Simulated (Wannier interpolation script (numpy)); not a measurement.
# Spin Hall conductivity of GaIr

GaIr (space group Pm3̄m, No. 221), a = 3.004 Å. The sum runs over 105 × 105 × 105 k-points of a Wannier model, built from a PBE run with spin–orbit coupling in the unnamed code on 5 × 5 × 5 points, with Fermi occupations at 100 K. σ^z_xy is the flow along x of spin along z, driven by a field along y. Values are in (ħ/e) S/cm and double in the other common unit, ħ/2e. In this cubic crystal one number holds for every such set of perpendicular axes, up to the sign.

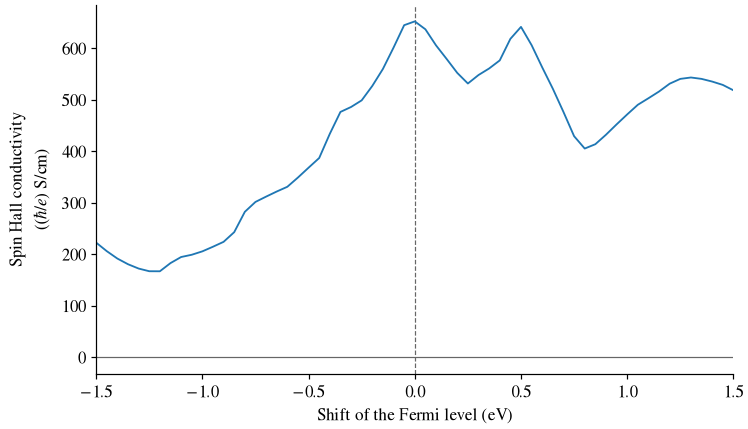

**What spin Hall conductivity does the plot give for the neutral crystal?** 652 (ħ/e) S/cm.

**Does the sign change within the plot, and where?** No.

**Would a small change of filling matter?** Not much: within ±0.1 eV the value runs from 601 to 652 (ħ/e) S/cm.

Other potentials or Wannier functions can move such values by a tenth or more. Small kinks in the curve can come from the finite mesh. Shifting the Fermi level leaves the bands as they are, which real doping does only roughly. Only the intrinsic part is computed, which comes from the bands of the perfect crystal; scattering at impurities adds to it in experiment.

Measured cost: 63 s on 2 threads of Arm Neoverse V2, shared host (Wannier interpolation script, sums over meshes up to 105×105×105, PBE, spin-orbit, GaIr, 2 atoms, k-mesh 5×5×5, cutoff 870 eV). The earlier runs whose files it reads are not counted.
